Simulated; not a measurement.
# Run report: TiB, single-point calculation

The run: single-point calculation of TiB (F-43m, 2 atoms in the cell). Method and program: DFT PBE, scalar-relativistic, plane waves, PAW, no spin polarisation.

The structure derives from an entry of the Crystallography Open Database. Figures and captions count atoms from 1; the log counts them from 0 in places.

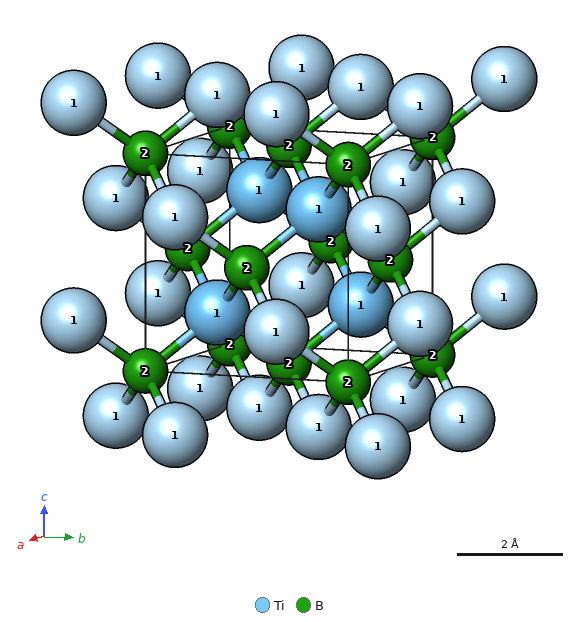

**Figure 1.** The structure as given in the input (ball-and-stick view of the cell 4 times as large as that of the calculation, set on its symmetry axes, seen slightly off an axis; neighbours outside the cell are drawn fainter; atoms are numbered from 1 in the order of the input).

Input
```yaml
crystal:
  lattice:
    - [0.0, 2.101, 2.101]
    - [2.101, 0.0, 2.101]
    - [2.101, 2.101, 0.0]
  atoms:
    - { symbol: Ti, position: [0.25, 0.25, 0.25] }
    - { symbol: B, position: [0.0, 0.0, 0.0] }
basis:
  ecutwfc: 500
  fft_grid_basis: typed
kpoints:
  mp_grid: { grid: [14, 14, 14] }
hamiltonian:
  xc: pbe
  pseudopotentials: { kind: paw }
scf:
  occupations: { method: gaussian, width: 0.05 }
  n_extra_bands: 6
output:
  forces: true
  stress: false
  eigenvalues: true
  bader: false
  write_density: false
  volumetric_format: npy
  band_densities:
    - { e_range: [-0.25, 0.25] }
    - { e_range: [-1.2, 0.0] }
    - { e_range: [0.0, 1.2] }
    - { e_range: [-9.01, -6.0] }
    - { e_range: [-6.0, -3.0] }
    - { e_range: [-9.02, 4.74] }
  dos:
    e_range: [-30, 8]
    de: 0.02
    method: { smearing: { sigma: 0.03, scheme: gaussian } }
    projected: { site_lists: { B: [B], Ti: [Ti] } }
checkpoint:
  read: start.run
  write: ck
  compress: false
  write_wavefunctions: false
  write_every: 100000
```

Hardware: 1 thread of Arm Neoverse N1, 98 GiB of memory available, shared host.

Launch command:
```bash
dft run input.yaml --threads 1 --pin off --max-ram 2560MiB --backend cpu --events-out ev --progress --plain --runs-dir out
```

What the program printed
```
scf.n_extra_bands = 6 over 8 filled bands (N_el = 15.0): the run solves 14 bands
Engine: dft, aarch64-unknown-linux-gnu
Pseudopotentials: kind: paw
Pseudopotential: Ti, paw, valence charge 12, recommended cutoff 420 eV (normal), Ti.paw
Pseudopotential: B, paw, valence charge 3, recommended cutoff 420 eV (normal), B.paw
Functional definition: PBE
  parameter kappa = 0.804
  parameter beta = 0.06672455060314922
  exchange = pbe_x(kappa = kappa, mu = beta*pi^2/3)
  correlation = pbe_c(beta = beta)
Crystal: 2 atoms, lattice volume = 18.548 Å³
Basis set: ecut = 500 eV, 459 PW (Γ), exchange–correlation on 48×48×48 points (8 copies of the dense FFT grid, shifted against one another)
Bands: 14, of which v1, the nominal top of the filled ones, is band 8 counted from 1 (7 counted from 0)
Symmetry: 24 space group operations
Space group: F-43m (ITA 216), of the structure as read, at distance tolerance 2.6e-5 Å
k-points: 104 of 2744 (time reversal used)
Non-local potential: Ti, projectors of the file, l = 0: 3, l = 1: 2, l = 2: 3, l = 3: 1
Non-local potential: B, projectors of the file, l = 0: 2, l = 1: 2, l = 2: 1
PAW form: soft (Blöchl's): semilocal exchange-correlation on the pseudo side does not see the compensation charge
PAW one-centre angular grid: Ti, 590 points (default); XC on 64 Gauss nodes
PAW one-centre angular grid: B, 110 points (default); XC on 64 Gauss nodes
Initial density: read from a saved state, or passed on in memory by an earlier SCF of this step, an earlier step, the calling program or the single point that the run made first
Stability of the state it starts from, as read at its close in the unpolarized treatment: not read negative (Ritz values of 1 − χ₀K, real part plus size of imaginary part, from 0.99 to 1.6, by its mixing steps under the symmetry group of the SCF that read it)
Initial wavefunctions: pseudopotential atomic-orbital guess
Functional: x = pbe(κ = 0.804, μ = 0.2195149727645171), c = pbe(β = 0.06672455060314922)
iter 1 solved again at ethr=1.70e-8 eV; its pass at ethr=3.10e-3 eV (dr2=2.55e-6 eV) is discarded
SCF iter   1: F=—  HF=-2651.079440 eV  |F-HF|=—  |Δ(HF+E_count)|=         —  Δρ=1.96e-6  dr2=5.51e-10  ethr=1.70e-8  ⟨swp⟩=3.1  Hψ=10691  notcnv=0
preconditioner: auto → none  [metal: Δε(μ)=0.010 eV  Ē_g=10.300 eV  σ=0.050 eV  W_gap=0.11  n_scr=8 (ndim 8)  ℏωp=22.8 eV  f_vac=0.000  D(μ)=1.04/eV (n_scr^D=14)]
SCF iter   2: F=-2651.079440 eV  HF=-2651.079440 eV  |F-HF|=5.82e-11  |Δ(HF+E_count)|=   2.05e-9  Δρ=7.04e-7  dr2=6.29e-11  ethr=3.67e-12  ⟨swp⟩=4.1  Hψ=4709  notcnv=0
SCF 1 converged in 2 iterations: F = -2651.079440 eV  dr2 = 6.29e-11
  greatest PAW one-centre occupation: 0.999 electrons in one spin orbital (limit 2), on the Ti atom at site 0 (counted from 0), in its partial waves of l = 0
SCF converged after 2 iterations
Free energy (F): -2651.079440 eV
Harris-Foulkes:  -2651.079440 eV  (|F-HF|=5.82e-11)
Internal energy: -2651.078138 eV  (E = F + TS)
E sigma→0 (E₀):  -2651.078789 eV
Entropy (-TS):   -0.001302 eV (-0.651 meV/atom)
Fermi energy:    15.369464 eV
--- Per-component energies (eV) ---
  E_band       = -87.478774
  E_kinetic    = 343.134747
  E_local      = -798.942966  (includes V_loc(G=0)·N_el)
  E_nonlocal   = 26.796465
  E_hartree    = 344.661741
  E_xc         = -135.313615
  E_vxc        = -167.672272  (∫ρ·V_xc dr)
  E_paw        = -1130.540481  (= ΣΔE_a)
  E_vpaw       = -180.118044  (= ΣTr[D̂ρ^β])
  E_aug_tail   = 0.000099  (compensation charges beyond the density's cutoff)
  E_ewald      = -1300.874128
  E_smearing   = -0.001302  (= −TS)
  E_closure    = -0.000000  (closes the sum)
  Σ components = -2651.079440   (vs F -2651.079440, Δ=0.00e0)
--- Forces (eV/Å), atoms counted from 1 ---
  atom   1  Ti    -0.00000000     0.00000000     0.00000000
  atom   2  B      0.00000000    -0.00000000    -0.00000000
  max |Σ_I F_I| component: 5.92e-16 eV/Å
--- Band table (eV; the first three rows and the last of 104) ---
  k-point 0: bands = ["-39.4757", "-15.6145", "-15.6145", "-15.6145", "6.3752", "13.3635", "13.3635", "13.3635", "18.6049", "18.6049", "27.5613", "28.0707", "28.0707", "28.0707"]
  k-point 1: bands = ["-39.4698", "-15.6554", "-15.6204", "-15.6204", "6.5182", "13.3030", "13.4280", "13.4280", "18.5432", "18.5432", "27.5551", "27.9811", "28.1085", "28.1085"]
  k-point 2: bands = ["-39.4534", "-15.7686", "-15.6368", "-15.6368", "6.9298", "13.1443", "13.5986", "13.5986", "18.4155", "18.4155", "26.8059", "28.1189", "28.1189", "28.4694"]
  k-point 103: bands = ["-39.3172", "-16.1794", "-16.0776", "-15.9337", "11.1596", "11.7936", "15.3076", "15.4775", "17.5496", "19.1459", "21.2447", "22.6651", "24.3802", "31.3451"]
--- Band densities, each state counted as filled ---
  window                                       electrons  max residual (eV)  cut levels
  e_range: [-0.25, 0.25]                        0.419825             3.7e-5           0
  e_range: [-1.2, 0]                            1.574344             2.9e-6           0
  e_range: [0, 1.2]                             0.898688             1.6e-4           0
  e_range: [-9.01, -6]                          0.598397             2.3e-6           0
  e_range: [-6, -3]                             2.405248             2.3e-6           0
  e_range: [-9.02, 4.74]                       12.000000             4.9e-4           0
```

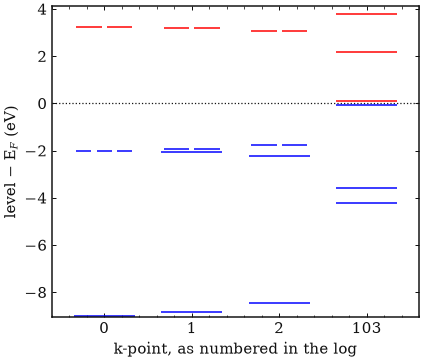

**Figure 2.** Kohn–Sham levels near the Fermi level (dotted) at the few k-points that the log prints; levels within 0.02 eV of each other stand side by side. The system is metallic on the full mesh.

Summary

```json
{"quantity": "outcome", "value": "converged"}
{"quantity": "space group (tolerance 0.01 Å)", "value": "F-43m (216)"}
{"quantity": "electrons treated", "value": "15"}
{"quantity": "free energy", "value": "−2651.0794 eV"}
{"quantity": "Fermi energy", "value": "15.369 eV"}
{"quantity": "gap on the k-point mesh", "value": "none (metallic)"}
{"quantity": "largest force (length of the vector)", "value": "under 0.001 eV/Å"}
{"quantity": "wall time", "value": "6.2 s"}
{"quantity": "peak memory", "value": "0.32 GiB"}
```
